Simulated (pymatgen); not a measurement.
# Reading strain from powder lines: Co₂As

Co₂As in the hexagonal space group P6̄2m, with a = 5.987 Å and c = 3.539 Å (computed by DFT). Kinematic patterns for Cu Kα radiation (1.5418 Å), computed for this cell and for copies with all axes scaled by −2.0 % and +2.0 %.

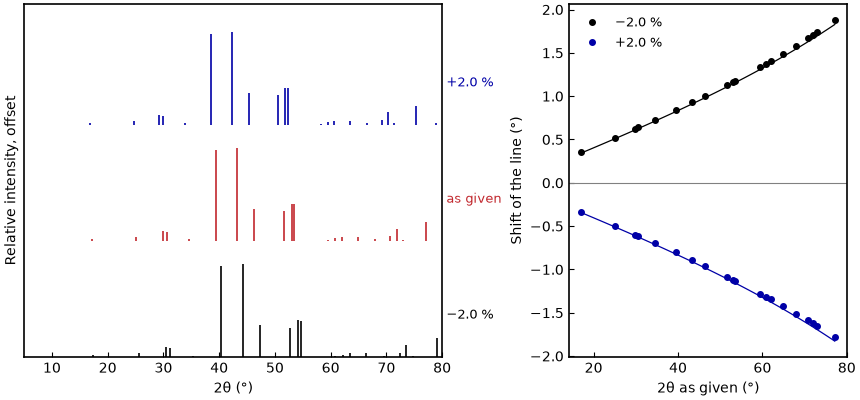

When every axis shrinks by 2.0 %, (100) at 17.10° moves by 0.35° and (302) at 77.14° by 1.88°. Differentiating Bragg's law gives Δ(2θ) = −2 tan θ · Δd/d (the curves on the right), so the same strain shifts lines at high angles most. That's why lattice constants are best taken from them. Whether Co₂As takes this structure at room conditions isn't tested here.

Run times and hardware (pymatgen, X-ray powder pattern, Co2As): 3 runs, 2 s each, on 1 thread of Arm Neoverse N1, shared host.
